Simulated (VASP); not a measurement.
# BaTe: electron bands

BaTe in the cubic space group Pm3̄m, with a = 4.262 Å. The plot shows bands taken from an LDA calculation with spin–orbit coupling by VASP (6 × 6 × 6 k-points). Zero is the top of the valence band.

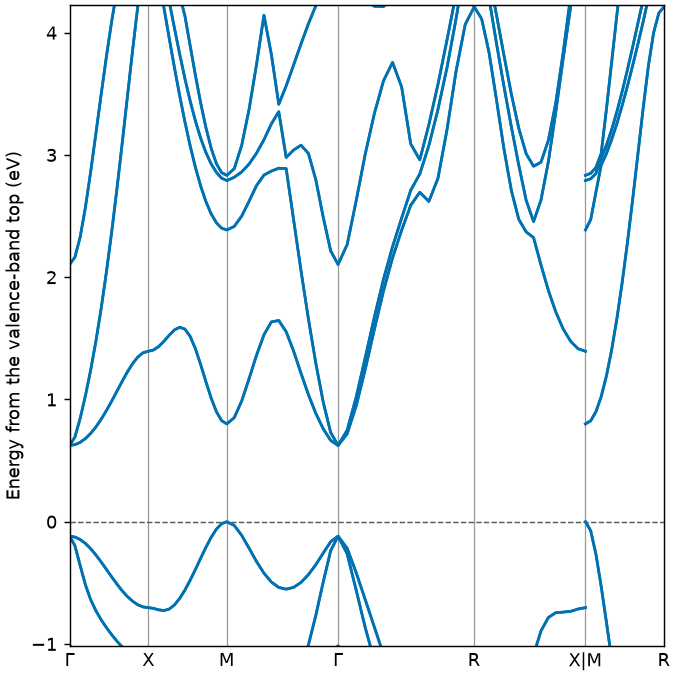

## Read from the plot

1. Where on the path does the valence band peak?
2. Where does the lowest empty state lie?
3. Is the gap on this path direct, and how large is it?

## Answers

1. At M.
2. At Γ.
3. Indirect, 0.62 eV; the smallest vertical gap is 0.74 eV.

Gaps from LDA tend to fall short of measured ones, often by a third or more. This is not the usual form of BaTe, which has the space group Fm3̄m.

Measured cost: 84 s on 4 MPI ranks of Intel Xeon Platinum 8488C (Sapphire Rapids), shared host (VASP, SCF and bands, LDA, spin-orbit, BaTe, 2 atoms, k-mesh 6×6×6, cutoff 400 eV).
